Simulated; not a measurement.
# Bands of AlGaAs₂ along high-symmetry lines

AlGaAs₂, trigonal, space group R3m (No. 160), with a = 4.008 Å and c = 19.631 Å. The plot shows bands taken from an r²SCAN calculation by the program (a plane-wave cutoff of 500 eV and 9 × 9 × 9 k-points). Dots are the computed points. Zero is the top of the valence band.

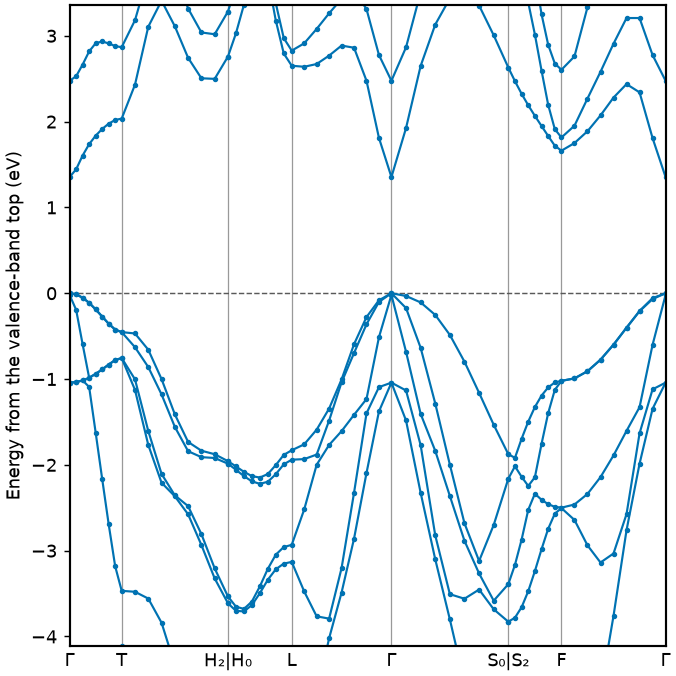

Both band edges lie at Γ on this path. The gap is 1.35 eV and direct on this path, to within 0.01 eV. Spin–orbit coupling isn't included. The run says nothing on whether this crystal structure is the stable one.

What the underlying runs cost (r2SCAN, AlGaAs2, 4 atoms, k-mesh 9×9×9, cutoff 500 eV), all on 2 threads of AMD EPYC 9R45 (Zen 5), shared host:

| run | dense mesh | wall time |
| --- | --- | --- |
| SCF | – | 7.2 s |
| SCF, dense-mesh levels and bands, from a saved state | 18×18×18 | 28 s |
